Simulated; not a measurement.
## Geometry relaxation, with input and output: Si$_{8}$H$_{2}$Cl$_{2}$O (part 1 of 4)

Si$_{8}$H$_{2}$Cl$_{2}$O (slab, 26 atoms in the cell), computed with DFT PBE+D3(BJ), scalar-relativistic, plane waves, PAW, spin-polarised.

The structure derives from an entry of the Crystallography Open Database. The input holds or restrains some coordinates. Forces given for the steps count only the free coordinates. It belongs to a series of runs on one base structure; here: 1 O2 a cell, flat, over a bridge Cl-Cl site.

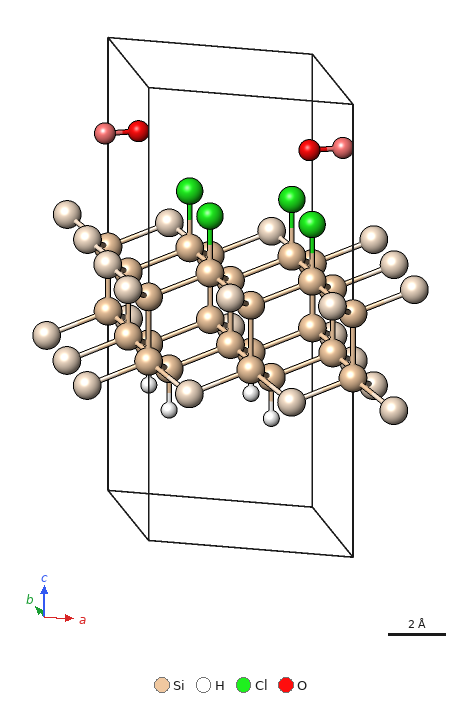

Fig. 1: The starting structure (ball-and-stick view of the cell of the calculation, with the vacuum cut short, seen slightly off an axis; neighbours outside the cell are drawn fainter). An atom can appear more than once, as a periodic image.

**Input**
```yaml
crystal:
  lattice:
    - [7.6671877214, 0.0, 0.0]
    - [-3.8335938607, 6.6399793423, 0.0]
    - [0.0, 0.0, 25.4271453499]
  atoms:
    - { symbol: Si, position: [0.6666666667, 0.3333333333, 0.3712567758] }
    - { symbol: Si, position: [0.6666666667, 0.8333333333, 0.3712567758] }
    - { symbol: Si, position: [0.1666666667, 0.3333333333, 0.3712567758] }
    - { symbol: Si, position: [0.1666666667, 0.8333333333, 0.3712567758] }
    - { symbol: Si, position: [0.5, 0.5, 0.4020321168] }
    - { symbol: Si, position: [0.5, 0.0, 0.4020321168] }
    - { symbol: Si, position: [0.0, 0.5, 0.4020321168] }
    - { symbol: Si, position: [0.0, 0.0, 0.4020321168] }
    - { symbol: Si, position: [0.0, 0.5, 0.4942918842] }
    - { symbol: Si, position: [0.0, 0.0, 0.4942918842] }
    - { symbol: Si, position: [0.5, 0.5, 0.4942918842] }
    - { symbol: Si, position: [0.5, 0.0, 0.4942918842] }
    - { symbol: Si, position: [0.8333333333, 0.6666666667, 0.5246833658] }
    - { symbol: Si, position: [0.8333333333, 0.1666666667, 0.5246833658] }
    - { symbol: Si, position: [0.3333333333, 0.6666666667, 0.5246833658] }
    - { symbol: Si, position: [0.3333333333, 0.1666666667, 0.5246833658] }
    - { symbol: H, position: [0.6666666667, 0.3333333333, 0.3121911562] }
    - { symbol: H, position: [0.6666666667, 0.8333333333, 0.3121911562] }
    - { symbol: H, position: [0.1666666667, 0.3333333333, 0.3121911562] }
    - { symbol: H, position: [0.1666666667, 0.8333333333, 0.3121911562] }
    - { symbol: Cl, position: [0.8333333333, 0.6666666667, 0.6061394366] }
    - { symbol: Cl, position: [0.8333333333, 0.1666666667, 0.6061394366] }
    - { symbol: Cl, position: [0.3333333333, 0.6666666667, 0.6061394366] }
    - { symbol: Cl, position: [0.3333333333, 0.1666666667, 0.6061394366] }
    - { symbol: O, position: [-0.1019762295, 0.5603423965, 0.6859753746], spin: 2.0 }
    - { symbol: O, position: [0.0833333333, 0.6666666667, 0.6859753746] }
basis:
  ecutwfc: 420
kpoints:
  mp_grid: { grid: [3, 3, 1] }
hamiltonian:
  xc: pbe
  dispersion: d3bj
scf:
  occupations: { method: gaussian, width: 0.05 }
output:
  forces: true
  eigenvalues: true
  populations: true
  write_density: true
  write_potential: true
  elf: true
  volumetric_format: npy
magnetization:
  spin_polarized: true
relax:
  adjacent_minimum: "off"
  f_tol: 0.04
  max_steps: 100
  constraints: [{ sites: [0, 1, 2, 3, 4, 5, 6, 7] }]
efield:
  axis: 3
  dipole_correction: true
  ramp_width: 0.04
```

Run on 4 threads of Arm Neoverse V1, 24 GiB of memory available, shared host.

Launch command:
```bash
dft run input.yaml --threads 4 --pin off --max-ram 10240MiB --backend cpu --events-out ev --progress --plain --runs-dir out
```

**The program's output**
```
Engine: dft, aarch64-unknown-linux-gnu
Pseudopotentials: kind: paw
Pseudopotential: Si, paw, valence charge 4, recommended cutoff 420 eV (normal), Si.paw
Pseudopotential: H, paw, valence charge 1, recommended cutoff 420 eV (normal), H.paw
Pseudopotential: Cl, paw, valence charge 7, recommended cutoff 420 eV (normal), Cl.paw
Pseudopotential: O, paw, valence charge 6, recommended cutoff 420 eV (normal), O.paw
Functional definition: PBE
  parameter kappa = 0.804
  parameter beta = 0.06672455060314922
  exchange = pbe_x(kappa = kappa, mu = beta*pi^2/3)
  correlation = pbe_c(beta = beta)
Crystal: 26 atoms, lattice volume = 1294.495 Å³
Basis set: ecut = 420 eV, 25279 PW (Γ), exchange–correlation on 108×108×360 points (8 copies of the dense FFT grid, shifted against one another)
Bands: 81, of which v1, the nominal top of the filled ones, is band 54 counted from 1 (53 counted from 0)
Symmetry: 1 space group operations
k-points: 5 of 9 (time reversal used)
Non-local potential: Si, projectors of the file, l = 0: 2, l = 1: 2, l = 2: 2
Non-local potential: H, projectors of the file, l = 0: 2, l = 1: 1
Non-local potential: Cl, projectors of the file, l = 0: 2, l = 1: 2, l = 2: 2
Non-local potential: O, projectors of the file, l = 0: 2, l = 1: 2, l = 2: 1
PAW form: soft (Blöchl's): semilocal exchange-correlation on the pseudo side does not see the compensation charge
PAW one-centre angular grid: Si, 110 points (default); XC on 64 Gauss nodes
PAW one-centre angular grid: H, 110 points (default); XC on 64 Gauss nodes
PAW one-centre angular grid: Cl, 110 points (default); XC on 64 Gauss nodes
PAW one-centre angular grid: O, 110 points (default); XC on 64 Gauss nodes
Initial density: superposition of atomic densities (neutral atoms: chi_scale 0, normalization atom)
Starting moments: Σ|m| = 2 μB on 1 of 26 sites
Initial wavefunctions: pseudopotential atomic-orbital guess
Functional: x = pbe(κ = 0.804, μ = 0.2195149727645171), c = pbe(β = 0.06672455060314922)
SCF iter   1: F=—  HF=-15695.811193 eV  |F-HF|=—  |Δ(HF+E_count)|=         —  Δρ=2.12e-2 (↑2.12e-2 ↓1.67e-2)  dr2=1.21e1  dr2_m=1.09e0  M=2.000 μB ∫|m|=2.025 μB  β_m=0.30  ethr=3.10e-3  p=-0.000 e·Å  D=-6.48e-7 V/Å  ΔV_dip=0.00 eV  dr2_dipole=1.95e-3  V_vac-E_F(+/−)=6.37/6.37 eV  ⟨swp⟩=8.2  Hψ=4640  notcnv=0  defer=28
efield: sawtooth ramp at fractional position 0.9791 (placed from the atoms, in the widest stretch of the axis that holds none; the zero of the levels goes with the place), width 0.0400; the density the first Hamiltonian is built on has a dipole p = -0.000 e·Å; the dipole correction subtracts the counter field D = -6.48e-7 V/Å, which shifts the + side's vacuum level by +0.00 eV against the − side's; the planar-averaged density in the ramp window peaks in size at 1.1e-6 e/Å³
preconditioner: auto → Resta (q_TF=auto, 1.803 Å⁻¹)  ε∞=2.3  [insulator: Δε(μ)=1.076 eV  Ē_g=9.400 eV  σ=0.050 eV  W_gap=1.00  n_scr=134 (ndim 8)  ℏωp=10.6 eV  f_vac=0.567  D(μ)=0.00/eV (n_scr^D=0)  ε∞_Penn≈2.3  vacuum switching on, ρ_ref=6.4e-3 e/Å³]
spin=Collinear: Resta preconditioning applied to the charge; magnetization (m = ρ↑ − ρ↓) channel mixes plain (no charge-response kernel on spin).
SCF iter   2: F=—  HF=-15694.309239 eV  |F-HF|=—  |Δ(HF+E_count)|=    1.50e0  Δρ=1.48e-2 (↑1.40e-2 ↓1.48e-2)  dr2=5.51e0  dr2_m=9.91e-1  M=2.000 μB ∫|m|=2.030 μB  β_m=0.30  ethr=3.10e-3  p=0.005 e·Å  D=6.58e-4 V/Å  ΔV_dip=-0.02 eV  dr2_dipole=1.45e-2  V_vac-E_F(+/−)=5.98/6.00 eV  ⟨swp⟩=2.1  Hψ=1438  notcnv=0  defer=67  κ⁻¹=1.0e0(r=1)
SCF iter   3: F=—  HF=-15693.391699 eV  |F-HF|=—  |Δ(HF+E_count)|=   9.18e-1  Δρ=9.25e-3 (↑9.25e-3 ↓6.64e-3)  dr2=1.38e0  dr2_m=4.14e-1  M=2.000 μB ∫|m|=2.038 μB  β_m=0.30  ethr=3.10e-3  p=-0.123 e·Å  D=-1.72e-2 V/Å  ΔV_dip=0.44 eV  dr2_dipole=4.65e-3  V_vac-E_F(+/−)=5.62/5.19 eV  ⟨swp⟩=2.0  Hψ=1121  notcnv=0  defer=67  κ⁻¹=6.5e-1(r=2)
SCF iter   4: F=—  HF=-15693.219226 eV  |F-HF|=—  |Δ(HF+E_count)|=   1.72e-1  Δρ=5.34e-3 (↑5.34e-3 ↓5.13e-3)  dr2=7.18e-2  dr2_m=3.04e-1  M=2.000 μB ∫|m|=2.038 μB  β_m=0.30  ethr=1.28e-3  p=-0.244 e·Å  D=-3.40e-2 V/Å  ΔV_dip=0.87 eV  dr2_dipole=1.32e-3  V_vac-E_F(+/−)=5.34/4.48 eV  ⟨swp⟩=2.3  Hψ=1423  notcnv=0  defer=208  κ⁻¹=9.5e-3(r=3)
SCF iter   5: F=—  HF=-15693.298974 eV  |F-HF|=—  |Δ(HF+E_count)|=   7.97e-2  Δρ=4.48e-3 (↑3.76e-3 ↓4.48e-3)  dr2=2.22e-2  dr2_m=1.98e-1  M=2.000 μB ∫|m|=2.039 μB  β_m=0.30  ethr=6.65e-5  p=-0.286 e·Å  D=-4.00e-2 V/Å  ΔV_dip=1.02 eV  dr2_dipole=1.04e-4  V_vac-E_F(+/−)=5.36/4.34 eV  ⟨swp⟩=2.0  Hψ=1214  notcnv=0  defer=208  κ⁻¹=1.5e-3(r=4)
SCF iter   6: F=—  HF=-15693.347377 eV  |F-HF|=—  |Δ(HF+E_count)|=   4.84e-2  Δρ=3.04e-3 (↑3.04e-3 ↓3.03e-3)  dr2=2.75e-3  dr2_m=1.08e-1  M=2.000 μB ∫|m|=2.042 μB  β_m=0.30  ethr=2.05e-5  p=-0.304 e·Å  D=-4.25e-2 V/Å  ΔV_dip=1.08 eV  dr2_dipole=9.74e-9  V_vac-E_F(+/−)=5.35/4.26 eV  ⟨swp⟩=2.0  Hψ=1204  notcnv=0  defer=208  κ⁻¹=1.1e-4(r=5)
SCF iter   7: F=—  HF=-15693.373731 eV  |F-HF|=—  |Δ(HF+E_count)|=   2.64e-2  Δρ=2.38e-3 (↑2.30e-3 ↓2.38e-3)  dr2=5.15e-4  dr2_m=6.48e-2  M=2.000 μB ∫|m|=2.045 μB  β_m=0.30  ethr=2.55e-6  p=-0.305 e·Å  D=-4.27e-2 V/Å  ΔV_dip=1.09 eV  dr2_dipole=5.22e-6  V_vac-E_F(+/−)=5.33/4.24 eV  ⟨swp⟩=2.4  Hψ=1197  notcnv=0  defer=208  κ⁻¹=1.6e-5(r=6)
SCF iter   8: F=—  HF=-15693.388114 eV  |F-HF|=—  |Δ(HF+E_count)|=   1.44e-2  Δρ=1.91e-3 (↑1.75e-3 ↓1.91e-3)  dr2=7.47e-4  dr2_m=3.97e-2  M=2.000 μB ∫|m|=2.046 μB  β_m=1.20  ethr=4.77e-7  p=-0.304 e·Å  D=-4.25e-2 V/Å  ΔV_dip=1.08 eV  dr2_dipole=4.60e-9  V_vac-E_F(+/−)=5.31/4.23 eV  ⟨swp⟩=3.0  Hψ=1376  notcnv=0  defer=208
Mixer restart at iter 8: flushing history
spin-set hold released at iteration 8 (site moments contracting): the magnetisation degrees of freedom join the quasi-Newton model from the next iteration; the mixer history was flushed
SCF iter   9: F=—  HF=-15693.401179 eV  |F-HF|=—  |Δ(HF+E_count)|=   1.31e-2  Δρ=5.52e-4 (↑1.99e-4 ↓5.52e-4)  dr2=7.13e-3  dr2_m=6.46e-4  M=2.000 μB ∫|m|=2.053 μB  β_m=0.33  ethr=4.77e-7  p=-0.304 e·Å  D=-4.25e-2 V/Å  ΔV_dip=1.08 eV  dr2_dipole=5.61e-6  V_vac-E_F(+/−)=5.30/4.22 eV  ⟨swp⟩=3.0  Hψ=1579  notcnv=0  defer=208
density mixer auto → msr1: gapped (density of states about μ 0.13 of a free-electron gas's, 134 screened modes)
SCF iter  10: F=—  HF=-15693.404601 eV  |F-HF|=—  |Δ(HF+E_count)|=   3.42e-3  Δρ=2.76e-4 (↑2.76e-4 ↓1.03e-4)  dr2=7.14e-4  dr2_m=1.36e-4  M=2.000 μB ∫|m|=2.053 μB  β_m=0.39  ethr=4.77e-7  p=-0.302 e·Å  D=-4.22e-2 V/Å  ΔV_dip=1.07 eV  dr2_dipole=2.55e-7  V_vac-E_F(+/−)=5.29/4.22 eV  ⟨swp⟩=3.0  Hψ=1419  notcnv=0  defer=208
SCF iter  11: F=—  HF=-15693.406881 eV  |F-HF|=—  |Δ(HF+E_count)|=   2.28e-3  Δρ=1.66e-4 (↑1.17e-4 ↓1.66e-4)  dr2=6.39e-4  dr2_m=1.21e-4  M=2.000 μB ∫|m|=2.053 μB  β_m=0.56  ethr=4.77e-7  p=-0.301 e·Å  D=-4.21e-2 V/Å  ΔV_dip=1.07 eV  dr2_dipole=4.38e-7  V_vac-E_F(+/−)=5.29/4.22 eV  ⟨swp⟩=2.0  Hψ=1179  notcnv=0  defer=208
SCF iter  12: F=—  HF=-15693.408493 eV  |F-HF|=—  |Δ(HF+E_count)|=   1.61e-3  Δρ=2.70e-5 (↑2.70e-5 ↓2.64e-5)  dr2=3.11e-6  dr2_m=7.39e-6  M=2.000 μB ∫|m|=2.053 μB  β_m=0.76  ethr=4.77e-7  p=-0.300 e·Å  D=-4.20e-2 V/Å  ΔV_dip=1.07 eV  dr2_dipole=1.40e-7  V_vac-E_F(+/−)=5.28/4.22 eV  ⟨swp⟩=2.5  Hψ=1308  notcnv=0  defer=208
SCF iter  13: F=-15693.408491 eV  HF=-15693.408500 eV  |F-HF|=8.65e-6  |Δ(HF+E_count)|=   6.52e-6  Δρ=9.54e-6 (↑6.80e-6 ↓9.54e-6)  dr2=7.55e-6  dr2_m=2.95e-7  M=2.000 μB ∫|m|=2.053 μB  ethr=2.88e-9  p=-0.299 e·Å  D=-4.18e-2 V/Å  ΔV_dip=1.06 eV  dr2_dipole=1.94e-6  V_vac-E_F(+/−)=5.28/4.22 eV  ⟨swp⟩=25.3  Hψ=9110  notcnv=0
SCF 1 converged in 13 iterations: F = -15693.408491 eV  dr2 = 7.55e-6
  greatest PAW one-centre occupation: 0.917 electrons in one spin orbital (limit 2), on the Cl atom at site 20 (counted from 0), in its partial waves of l = 0
relax step   1: F+E_penalty+E_count = -15693.40849111 eV  Δ(F+E_penalty+E_count) = +0.000e0 eV  max|allowed force component| = 1.493e0 eV/Å  Δτ_max = 0.0000 Å  (13 SCF iters, dr2 threshold 4.00e-5 eV, accepted)
Initial density: handed on by an earlier stage of this run
Starting moments: Σ|m| = 2 μB on 1 of 26 sites; this step starts from the density that it was given
Initial wavefunctions: those handed on with the density
iter 1 solved again at ethr=7.91e-5 eV; its pass at ethr=3.10e-3 eV (dr2=8.55e-2 eV) is discarded
SCF iter   1: F=—  HF=-15693.444563 eV  |F-HF|=—  |Δ(HF+E_count)|=         —  Δρ=6.81e-3 (↑6.81e-3 ↓4.49e-3)  dr2=8.48e-2  dr2_m=3.13e-1  M=2.000 μB ∫|m|=2.054 μB  β_m=1.20  ethr=7.91e-5  p=-0.299 e·Å  D=-4.18e-2 V/Å  ΔV_dip=1.06 eV  dr2_dipole=2.16e-4  V_vac-E_F(+/−)=5.28/4.21 eV  ⟨swp⟩=2.0  Hψ=3346  notcnv=0  defer=208
efield: sawtooth ramp at fractional position 0.9791 (handed on by an earlier solve), width 0.0400; the density the first Hamiltonian is built on has a dipole p = -0.299 e·Å; the dipole correction subtracts the counter field D = -4.18e-2 V/Å, which shifts the + side's vacuum level by +1.06 eV against the − side's; the planar-averaged density in the ramp window peaks in size at 9.4e-7 e/Å³
preconditioner: auto → Resta (q_TF=auto, 1.803 Å⁻¹)  ε∞=2.3  [insulator: Δε(μ)=1.019 eV  Ē_g=9.240 eV  σ=0.050 eV  W_gap=1.00  n_scr=134 (ndim 8)  ℏωp=10.6 eV  f_vac=0.584  D(μ)=0.00/eV (n_scr^D=0)  ε∞_Penn≈2.3  vacuum switching on, ρ_ref=6.2e-3 e/Å³]
spin=Collinear: Resta preconditioning applied to the charge; magnetization (m = ρ↑ − ρ↓) channel mixes plain (no charge-response kernel on spin).
SCF iter   2: F=—  HF=-15693.731593 eV  |F-HF|=—  |Δ(HF+E_count)|=   2.87e-1  Δρ=2.20e-3 (↑1.48e-3 ↓2.20e-3)  dr2=3.11e-2  dr2_m=4.40e-3  M=2.000 μB ∫|m|=2.050 μB  β_m=1.20  ethr=7.85e-5  p=-0.292 e·Å  D=-4.08e-2 V/Å  ΔV_dip=1.04 eV  dr2_dipole=3.34e-5  V_vac-E_F(+/−)=5.24/4.21 eV  ⟨swp⟩=3.0  Hψ=1430  notcnv=0  defer=208  κ⁻¹=1.0e0(r=1)
density mixer auto → broyden: gapped, where msr1 would fit the directions that read negative (density of states about μ 0.13 of a free-electron gas's, 134 screened modes)
SCF iter   3: F=—  HF=-15693.740251 eV  |F-HF|=—  |Δ(HF+E_count)|=   8.66e-3  Δρ=1.28e-3 (↑1.28e-3 ↓1.24e-3)  dr2=1.45e-2  dr2_m=3.58e-5  M=2.000 μB ∫|m|=2.049 μB  β_m=1.20  ethr=2.88e-5  p=-0.294 e·Å  D=-4.12e-2 V/Å  ΔV_dip=1.05 eV  dr2_dipole=4.83e-6  V_vac-E_F(+/−)=5.25/4.20 eV  ⟨swp⟩=2.0  Hψ=1117  notcnv=0  defer=208  κ⁻¹=1.7e-2(r=2)
SCF iter   4: F=—  HF=-15693.744327 eV  |F-HF|=—  |Δ(HF+E_count)|=   4.08e-3  Δρ=5.59e-4 (↑4.70e-4 ↓5.59e-4)  dr2=3.04e-3  dr2_m=1.01e-4  M=2.000 μB ∫|m|=2.049 μB  β_m=1.20  ethr=1.34e-5  p=-0.296 e·Å  D=-4.14e-2 V/Å  ΔV_dip=1.05 eV  dr2_dipole=4.02e-7  V_vac-E_F(+/−)=5.24/4.19 eV  ⟨swp⟩=2.0  Hψ=984  notcnv=0  defer=208  κ⁻¹=5.2e-3(r=3)
SCF iter   5: F=—  HF=-15693.745050 eV  |F-HF|=—  |Δ(HF+E_count)|=   7.23e-4  Δρ=2.24e-4 (↑2.24e-4 ↓2.10e-4)  dr2=4.54e-4  dr2_m=4.30e-5  M=2.000 μB ∫|m|=2.049 μB  β_m=1.20  ethr=2.82e-6  p=-0.297 e·Å  D=-4.15e-2 V/Å  ΔV_dip=1.05 eV  dr2_dipole=2.28e-9  V_vac-E_F(+/−)=5.24/4.19 eV  ⟨swp⟩=2.0  Hψ=1154  notcnv=0  defer=208  κ⁻¹=4.3e-3(r=4)
SCF iter   6: F=—  HF=-15693.745342 eV  |F-HF|=—  |Δ(HF+E_count)|=   2.91e-4  Δρ=5.96e-5 (↑4.78e-5 ↓5.96e-5)  dr2=7.23e-5  dr2_m=1.84e-6  M=2.000 μB ∫|m|=2.049 μB  β_m=1.20  ethr=4.21e-7  p=-0.297 e·Å  D=-4.15e-2 V/Å  ΔV_dip=1.06 eV  dr2_dipole=3.76e-8  V_vac-E_F(+/−)=5.24/4.19 eV  ⟨swp⟩=2.0  Hψ=1027  notcnv=0  defer=208  κ⁻¹=1.7e-4(r=5)
SCF iter   7: F=-15693.745358 eV  HF=-15693.745354 eV  |F-HF|=4.29e-6  |Δ(HF+E_count)|=   1.24e-5  Δρ=2.90e-5 (↑2.80e-5 ↓2.90e-5)  dr2=2.05e-5  dr2_m=3.92e-7  M=2.000 μB ∫|m|=2.049 μB  ethr=6.69e-8  p=-0.297 e·Å  D=-4.15e-2 V/Å  ΔV_dip=1.05 eV  dr2_dipole=4.18e-8  V_vac-E_F(+/−)=5.24/4.19 eV  ⟨swp⟩=20.8  Hψ=7881  notcnv=0
SCF 2 converged in 7 iterations: F = -15693.745358 eV  dr2 = 2.05e-5
[... from here on the iterations of each SCF are left out, up to the last one ...]
relax step   2: F+E_penalty+E_count = -15693.74535838 eV  Δ(F+E_penalty+E_count) = -3.369e-1 eV  max|allowed force component| = 6.757e-1 eV/Å  Δτ_max = 0.1949 Å  (7 SCF iters, dr2 threshold 1.00e-4 eV, accepted)
[... from here on the SCF iterations and repeated set-up lines of each step are left out, up to the last step ...]
SCF 3 converged in 7 iterations: F = -15693.866099 eV  dr2 = 1.47e-5
relax step   3: F+E_penalty+E_count = -15693.86609925 eV  Δ(F+E_penalty+E_count) = -1.207e-1 eV  max|allowed force component| = 3.564e-1 eV/Å  Δτ_max = 0.1949 Å  (7 SCF iters, dr2 threshold 2.85e-5 eV, accepted)
SCF 4 converged in 7 iterations: F = -15693.929742 eV  dr2 = 1.72e-5
relax step   4: F+E_penalty+E_count = -15693.92974245 eV  Δ(F+E_penalty+E_count) = -6.364e-2 eV  max|allowed force component| = 1.903e-1 eV/Å  Δτ_max = 0.2000 Å  (7 SCF iters, dr2 threshold 2.60e-5 eV, accepted)
SCF 5 converged in 8 iterations: F = -15693.964937 eV  dr2 = 1.16e-6
relax step   5: F+E_penalty+E_count = -15693.96493736 eV  Δ(F+E_penalty+E_count) = -3.519e-2 eV  max|allowed force component| = 8.005e-2 eV/Å  Δτ_max = 0.2000 Å  (8 SCF iters, dr2 threshold 1.01e-5 eV, accepted)
SCF 6 converged in 10 iterations: F = -15693.978211 eV  dr2 = 1.85e-8
relax step   6: F+E_penalty+E_count = -15693.97821065 eV  Δ(F+E_penalty+E_count) = -1.327e-2 eV  max|allowed force component| = 2.471e-2 eV/Å  Δτ_max = 0.2000 Å  (10 SCF iters, accepted)
SCF 7 converged in 9 iterations: F = -15693.980834 eV  dr2 = 8.86e-8
relax step   7: F+E_penalty+E_count = -15693.98083350 eV  Δ(F+E_penalty+E_count) = -2.623e-3 eV  max|allowed force component| = 7.805e-2 eV/Å  Δτ_max = 0.1222 Å  (9 SCF iters, accepted)
SCF 8 converged in 9 iterations: F = -15693.979380 eV  dr2 = 3.40e-8
relax step   8: F+E_penalty+E_count = -15693.97937960 eV  Δ(F+E_penalty+E_count) = +1.454e-3 eV  max|allowed force component| = 3.559e-1 eV/Å  Δτ_max = 0.0762 Å  (9 SCF iters, rejected (line search))
SCF 9 converged in 8 iterations: F = -15693.981332 eV  dr2 = 6.14e-8
relax step   9: F+E_penalty+E_count = -15693.98133231 eV  Δ(F+E_penalty+E_count) = -4.988e-4 eV  max|allowed force component| = 3.228e-2 eV/Å  Δτ_max = 0.0381 Å  (8 SCF iters, accepted)
SCF 10 converged in 9 iterations: F = -15693.982171 eV  dr2 = 4.82e-8
relax step  10: F+E_penalty+E_count = -15693.98217091 eV  Δ(F+E_penalty+E_count) = -8.386e-4 eV  max|allowed force component| = 1.277e-2 eV/Å  Δτ_max = 0.0978 Å  (9 SCF iters, accepted)
SCF 11 converged in 10 iterations: F = -15693.982916 eV  dr2 = 7.62e-9
relax step  11: F+E_penalty+E_count = -15693.98291633 eV  Δ(F+E_penalty+E_count) = -7.454e-4 eV  max|allowed force component| = 5.182e-2 eV/Å  Δτ_max = 0.1462 Å  (10 SCF iters, accepted)
SCF 12 converged in 9 iterations: F = -15693.983080 eV  dr2 = 9.13e-8
relax step  12: F+E_penalty+E_count = -15693.98307971 eV  Δ(F+E_penalty+E_count) = -1.634e-4 eV  max|allowed force component| = 1.001e-1 eV/Å  Δτ_max = 0.1297 Å  (9 SCF iters, accepted)
SCF 13 converged in 5 iterations: F = -15693.983217 eV  dr2 = 2.10e-6
relax step  13: F+E_penalty+E_count = -15693.98321704 eV  Δ(F+E_penalty+E_count) = -1.373e-4 eV  max|allowed force component| = 4.297e-2 eV/Å  Δτ_max = 0.0223 Å  (5 SCF iters, dr2 threshold 1.00e-5 eV, accepted)
```

Cost: the PBE+D3(BJ) relaxation behind this (26 atoms in its input) took 11 min on 4 threads of Arm Neoverse V1. The machine was shared with other jobs. The program was a development build.
